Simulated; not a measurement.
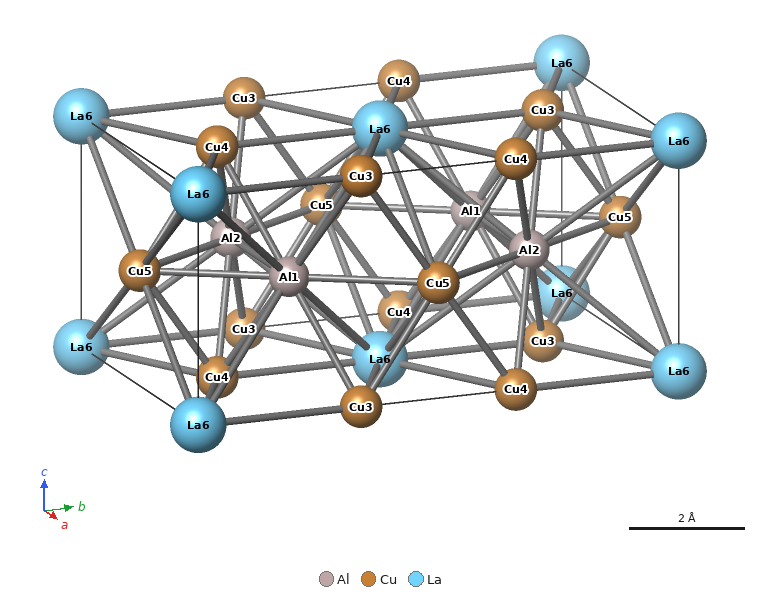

**Figure 1.** The structure (ball-and-stick view of the cell 2 times as large as that of the calculation, set on its symmetry axes, seen slightly off an axis; atoms are numbered from 1 in the order of the input). An atom can appear more than once, as a periodic image.

**Single-point calculation, with input and output: LaAl2Cu3**

The run: single-point calculation of LaAl2Cu3 (Cmmm, 6 atoms in the cell). Method and program: DFT PBEsol, scalar-relativistic, plane waves, PAW, no spin polarisation.

The structure derives from a Materials Project entry. Figures and captions count atoms from 1; the log counts them from 0 in places.

The input
```yaml
crystal:
  lattice:
    - [2.69208951, -4.52111715, 0.0]
    - [2.69208951, 4.52111715, 0.0]
    - [0.0, 0.0, 4.17723151]
  atoms:
    - { symbol: Al, position: [0.5, 0.0, 0.5] }
    - { symbol: Al, position: [0.0, 0.5, 0.5] }
    - { symbol: Cu, position: [0.6610917, 0.3389083, 0.0] }
    - { symbol: Cu, position: [0.3389083, 0.6610917, 0.0] }
    - { symbol: Cu, position: [0.5, 0.5, 0.5] }
    - { symbol: La, position: [0.0, 0.0, 0.0] }
basis:
  ecutwfc: 420
kpoints:
  mp_grid: { grid: [4, 4, 4] }
hamiltonian:
  xc: pbesol
scf:
  occupations: { method: gaussian, width: 0.1 }
output:
  forces: true
  stress: true
  eigenvalues: true
```

Hardware: 8 threads of Arm Neoverse V1, 24 GiB of memory available, shared host.

Launched with:
```bash
dft run input.yaml --threads 8 --pin off --max-ram 14336MiB --backend cpu --events-out ev --progress --plain --runs-dir out
```

Log
```
Engine: dft, aarch64-unknown-linux-gnu
Pseudopotentials: kind: paw
Pseudopotential: Al, paw, valence charge 3, recommended cutoff 420 eV (normal), Al.paw
Pseudopotential: Cu, paw, valence charge 19, recommended cutoff 420 eV (normal), Cu.paw
Pseudopotential: La, paw, valence charge 11, recommended cutoff 420 eV (normal), La.paw
Functional definition: PBEsol
  exchange = pbesol_x
  correlation = pbesol_c
Crystal: 6 atoms, lattice volume = 101.684 Å³
Basis set: ecut = 420 eV, 1975 PW (Γ), exchange–correlation on 72×72×60 points (8 copies of the dense FFT grid, shifted against one another)
Bands: 45, of which v1, the nominal top of the filled ones, is band 37 counted from 1 (36 counted from 0)
Symmetry: 8 space group operations
Space group: Cmmm (ITA 65), of the structure as read, at distance tolerance 4.7e-5 Å
k-points: 21 of 64
Non-local potential: Al, projectors of the file, l = 0: 2, l = 1: 2, l = 2: 1
Non-local potential: Cu, projectors of the file, l = 0: 3, l = 1: 2, l = 2: 3, l = 3: 1
Non-local potential: La, projectors of the file, l = 0: 3, l = 1: 2, l = 2: 2, l = 3: 3
PAW form: soft (Blöchl's): semilocal exchange-correlation on the pseudo side does not see the compensation charge
PAW frozen core: Al, regenerated for the run's functional, and the local potential with it (the file was generated under x = pbe(κ = 0.804, μ = 0.2195149727645171), c = pbe(β = 0.06672455060314922))
PAW frozen core: Cu, regenerated for the run's functional, and the local potential with it (the file was generated under x = pbe(κ = 0.804, μ = 0.2195149727645171), c = pbe(β = 0.06672455060314922))
PAW frozen core: La, regenerated for the run's functional, and the local potential with it (the file was generated under x = pbe(κ = 0.804, μ = 0.2195149727645171), c = pbe(β = 0.06672455060314922))
PAW one-centre angular grid: Al, 110 points (default); XC on 64 Gauss nodes
PAW one-centre angular grid: Cu, 590 points (default); XC on 64 Gauss nodes
PAW one-centre angular grid: La, 590 points (default); XC on 64 Gauss nodes
Initial density: superposition of atomic densities (neutral atoms: chi_scale 0, normalization atom), corrected by the library's trained network
Initial wavefunctions: pseudopotential atomic-orbital guess
Functional: x = pbesol(κ = 0.804, μ = 0.12345679012345678), c = pbesol(β = 0.046)
SCF iter   1: F=—  HF=-26978.894236 eV  |F-HF|=—  |Δ(HF+E_count)|=         —  Δρ=9.61e-3  dr2=5.30e-2  ethr=1.77e-3  ⟨swp⟩=5.8  Hψ=3633  notcnv=0
preconditioner: auto → Kerker (q_TF=auto, 2.588 Å⁻¹)  [metal: Δε(μ)=0.008 eV  Ē_g=6.759 eV  σ=0.100 eV  W_gap=0.04  n_scr=26 (ndim 8)  ℏωp=25.5 eV  f_vac=0.000  D(μ)=4.34/eV (n_scr^D=36)]
SCF iter   2: F=—  HF=-26978.895003 eV  |F-HF|=—  |Δ(HF+E_count)|=   7.66e-4  Δρ=9.54e-3  dr2=6.24e-2  ethr=7.16e-5  ⟨swp⟩=2.0  Hψ=2007  notcnv=0  defer=52
SCF iter   3: F=—  HF=-26978.881894 eV  |F-HF|=—  |Δ(HF+E_count)|=   1.31e-2  Δρ=1.45e-3  dr2=1.63e-3  ethr=7.16e-5  ⟨swp⟩=2.0  Hψ=1364  notcnv=0  defer=52
SCF iter   4: F=—  HF=-26978.881702 eV  |F-HF|=—  |Δ(HF+E_count)|=   1.92e-4  Δρ=1.44e-3  dr2=1.33e-3  ethr=2.21e-6  ⟨swp⟩=2.0  Hψ=1672  notcnv=0  defer=52
SCF iter   5: F=—  HF=-26978.881546 eV  |F-HF|=—  |Δ(HF+E_count)|=   1.56e-4  Δρ=7.85e-4  dr2=4.47e-4  ethr=1.80e-6  ⟨swp⟩=2.0  Hψ=1291  notcnv=0  defer=52
SCF iter   6: F=—  HF=-26978.881475 eV  |F-HF|=—  |Δ(HF+E_count)|=   7.15e-5  Δρ=1.97e-4  dr2=3.38e-5  ethr=6.03e-7  ⟨swp⟩=2.0  Hψ=1171  notcnv=0  defer=52
SCF iter   7: F=—  HF=-26978.881455 eV  |F-HF|=—  |Δ(HF+E_count)|=   1.95e-5  Δρ=5.99e-5  dr2=3.27e-6  ethr=4.57e-8  ⟨swp⟩=2.0  Hψ=1516  notcnv=0  defer=43
SCF iter   8: F=—  HF=-26978.881455 eV  |F-HF|=—  |Δ(HF+E_count)|=   5.34e-7  Δρ=1.35e-5  dr2=1.43e-7  ethr=4.42e-9  ⟨swp⟩=2.0  Hψ=1578  notcnv=0  defer=43
SCF iter   9: F=-26978.881455 eV  HF=-26978.881455 eV  |F-HF|=1.58e-8  |Δ(HF+E_count)|=   2.46e-9  Δρ=5.83e-6  dr2=2.54e-8  ethr=1.35e-10  ⟨swp⟩=9.1  Hψ=3976  notcnv=0
SCF 1 converged in 9 iterations: F = -26978.881455 eV  dr2 = 2.54e-8
  greatest PAW one-centre occupation: 1.000 electrons in one spin orbital (limit 2), on the Cu atom at site 3 (counted from 0), in its partial waves of l = 0
```

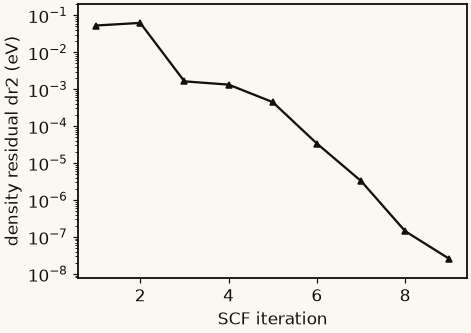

**Figure 2.** Convergence of the self-consistent field: density residual dr2 against the SCF iteration. The residual falls almost steadily, with no more than small rises.

```
SCF converged after 9 iterations
Free energy (F): -26978.881455 eV
Harris-Foulkes:  -26978.881455 eV  (|F-HF|=1.58e-8)
Internal energy: -26978.859474 eV  (E = F + TS)
E sigma→0 (E₀):  -26978.870465 eV
Entropy (-TS):   -0.021980 eV (-3.663 meV/atom)
Fermi energy:    12.094196 eV
--- Per-component energies (eV) ---
  E_band       = -1335.696121
  E_kinetic    = 1139.461199
  E_local      = -17337.093142  (includes V_loc(G=0)·N_el)
  E_nonlocal   = 1285.952337
  E_hartree    = 7770.980040
  E_xc         = -485.224004
  E_vxc        = -553.004739  (∫ρ·V_xc dr)
  E_paw        = -11112.910561  (= ΣΔE_a)
  E_vpaw       = -1412.949002  (= ΣTr[D̂ρ^β])
  E_aug_tail   = 0.000762  (compensation charges beyond the density's cutoff)
  E_ewald      = -8240.852499
  E_core_change = 0.826394  (= ΣΔE_core)
  E_smearing   = -0.021980  (= −TS)
  E_closure    = -0.000000  (closes the sum)
  Σ components = -26978.881455   (vs F -26978.881455, Δ=0.00e0)
--- Forces (eV/Å), atoms counted from 1 ---
  atom   1  Al     0.00000000     0.00000000     0.00000000
  atom   2  Al     0.00000000     0.00000000     0.00000000
  atom   3  Cu     0.00000000    -0.00512785     0.00000000
  atom   4  Cu     0.00000000     0.00512785     0.00000000
  atom   5  Cu     0.00000000     0.00000000     0.00000000
  atom   6  La     0.00000000     0.00000000     0.00000000
  max |Σ_I F_I| component: 6.39e-29 eV/Å
--- Stress (GPa, compression-positive) ---
       -2.189274       0.000000       0.000000
        0.000000      -4.839303       0.000000
        0.000000       0.000000      -1.093188
  P = ⅓ Tr σ = -2.7073 GPa (-27.073 kbar)
--- Band table (eV; the first three rows and the last of 21) ---
  k-point 0: bands = ["-100.4734", "-100.4728", "-100.4032", "-58.0276", "-58.0229", "-58.0096", "-57.9973", "-57.9949", "-57.9539", "-57.9456", "-57.8989", "-57.8420", "-19.9890", "-3.8747", "-3.8111", "-3.5891", "3.1935", "7.5309", "7.6863", "7.8178", "8.3950", "8.4525", "8.5715", "8.6355", "8.6950", "8.9129", "9.0266", "9.1423", "9.1453", "9.4249", "9.6131", "9.6402", "10.2435", "10.3576", "10.4244", "11.3391", "11.7224", "11.9860", "12.5055", "14.4736", "14.5282", "14.6257", "14.6356", "14.7693", "14.7932"]
  k-point 1: bands = ["-100.4733", "-100.4728", "-100.4033", "-58.0324", "-58.0257", "-57.9992", "-57.9973", "-57.9948", "-57.9558", "-57.9465", "-57.8989", "-57.8420", "-19.9791", "-3.8500", "-3.7908", "-3.7803", "3.7946", "7.5166", "7.6386", "7.7605", "8.2858", "8.5863", "8.7115", "8.7538", "8.7805", "9.0139", "9.0231", "9.1333", "9.1354", "9.2563", "9.3275", "9.6251", "9.6391", "10.2998", "10.5108", "10.5295", "11.3440", "11.9243", "13.3791", "13.9604", "13.9803", "14.3160", "14.6466", "14.7137", "14.7495"]
  k-point 2: bands = ["-100.4733", "-100.4728", "-100.4034", "-58.0379", "-58.0237", "-57.9973", "-57.9948", "-57.9926", "-57.9579", "-57.9475", "-57.8990", "-57.8421", "-19.9692", "-3.9595", "-3.8250", "-3.7703", "4.9481", "6.1907", "7.5990", "8.1104", "8.1160", "8.5579", "8.6558", "8.7662", "8.8285", "8.8549", "8.9135", "9.1261", "9.2207", "9.3859", "9.5632", "9.6223", "9.7543", "9.7647", "10.7449", "10.9403", "11.1127", "11.5345", "12.8277", "12.9444", "13.3951", "14.4391", "14.6605", "14.7381", "14.7574"]
  k-point 20: bands = ["-100.4731", "-100.4730", "-100.4034", "-58.0382", "-58.0234", "-57.9978", "-57.9943", "-57.9927", "-57.9570", "-57.9484", "-57.8990", "-57.8420", "-19.9666", "-3.9289", "-3.9150", "-3.7859", "5.1713", "7.2628", "7.3411", "7.5495", "8.0478", "8.2211", "8.4147", "8.5995", "8.6746", "8.9218", "9.0873", "9.0934", "9.2064", "9.2345", "9.2351", "9.5004", "9.5705", "9.8398", "10.1251", "11.0641", "11.8463", "12.3534", "13.2204", "14.0859", "14.3863", "14.5366", "14.5393", "14.6124", "14.7367"]
```

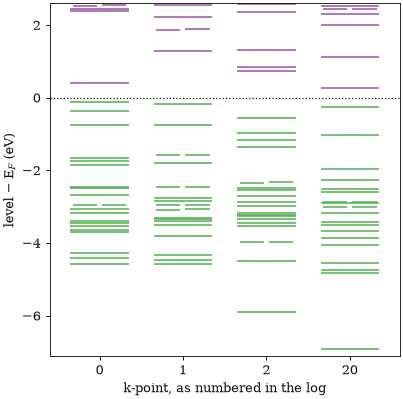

**Figure 3.** Kohn–Sham levels near the Fermi level (dotted) at the few k-points that the log prints; levels within 0.02 eV of each other stand side by side. The system is metallic on the full mesh.

Results in brief

- outcome: converged
- space group (tolerance 0.01 Å): Cmmm (65)
- electrons treated: 74
- free energy: −26978.8815 eV
- Fermi energy: 12.094 eV
- gap on the k-point mesh: none (metallic)
- pressure: −2.71 GPa
- largest force (length of the vector): 0.005 eV/Å
- wall time: 1.2 s (CPU time 7.8 s)
- peak memory: 0.6 GiB
